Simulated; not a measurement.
Below: the Im polarisability per area against photon energy of MgBr2 (model structure).

Method: DFT, PBE, plane waves, norm-conserving files, scalar-relativistic, independent-particle optical response without local fields. Run with response mesh 18×18×1, line width 0.1 eV, cutoff 1142.88 eV, fixed occupations, geometry relaxed. Values taken over the cell's volume include its vacuum. Excitons and phonon-assisted transitions are missing, and so are local fields; PBE gaps are as a rule too small, which pulls the onset down and the polarisability up.

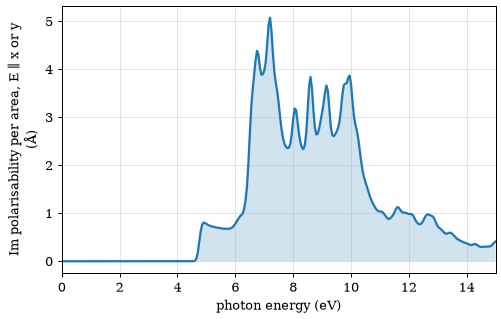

Im polarisability per area, E ∥ x or y against photon energy.

Q: What are the main numbers here, and why do they look so?

Light drives vertical transitions, so the absorption sets in only above the least direct gap, 4.76 eV, apart from the broadening. The most distinct maxima of the Im polarisability per area, E ∥ x or y lie at 7.20, 8.05, 8.60, 9.15 and 9.95 eV, the highest at 7.2 eV. It passes 3 % of its top at 4.7 eV.

The Im polarisability per area, E ∥ x or y has structure finer than the step of the table below, so its rows give means over 1 eV, whole bins alone (the curve runs from 0 to 15 eV). Peaks (eV: height): 7.2: 5.08, 8.1: 3.18, 8.6: 3.84, 9.2: 3.66, 9.9: 3.87.

Im polarisability per area, E ∥ x or y against photon energy; means over each step:

```csv
photon energy (eV),"Im polarisability per area, E ∥ x or y (Å)"
4,0
5,0.560
6,0.957
7,4.07
8,2.67
9,3.10
10,2.97
11,1.11
12,0.959
13,0.764
14,0.396
```

The run (SCF and optical response, PBE, MgBr2, 3 atoms, k-mesh 7×7×1, cutoff 1142.9 eV, dense mesh 18×18×1) took 51 s on 4 threads of AMD EPYC 7R13 (Zen 3), shared host.

[Logs are printed without paths, hosts, clocks, repeated set-up lines and the standing remarks that a program may print on its own settings, such as how far it seeks lower states.]

[Hosts, paths, dates, database ids (printed as entryN), source tags and the programs' standing remarks are cut or masked in the printed files.]
